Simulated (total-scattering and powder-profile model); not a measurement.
# Preferred orientation in the powder pattern of LiH₃O₂

LiH₃O₂ in the monoclinic space group C2/m, with a = 7.370 Å, b = 8.260 Å, c = 3.190 Å and β = 110.3°. The lines were simulated for Cu Kα₁ and Kα₂ radiation, once for crystallites that point in all directions alike and once for a sample with a preferred orientation. Lines that stand closer than their width are drawn as one, and each pattern is scaled to its own strongest.

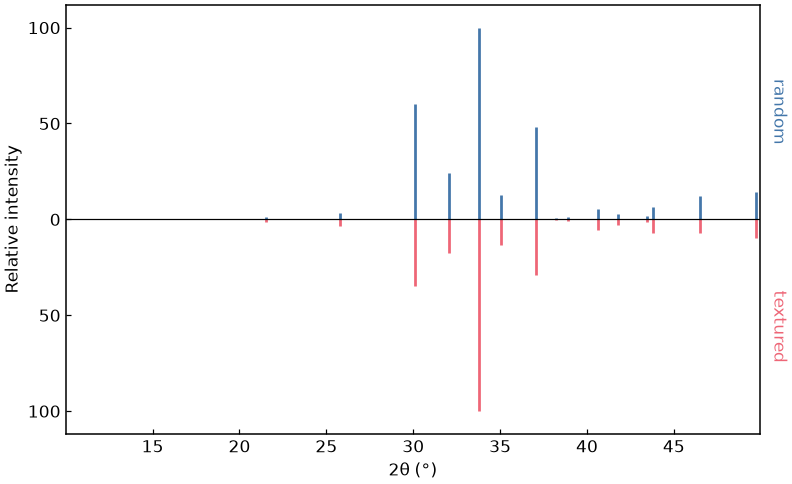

(111̄) at 30.1° changes most, from 60 % to 35 % of the strongest peak. The texture follows the March–Dollase function with parameter 1.2, over 1: crystallites lie mostly with (001) planes standing on the sample's surface, as needles do, and reflections of planes near to (001) lose.
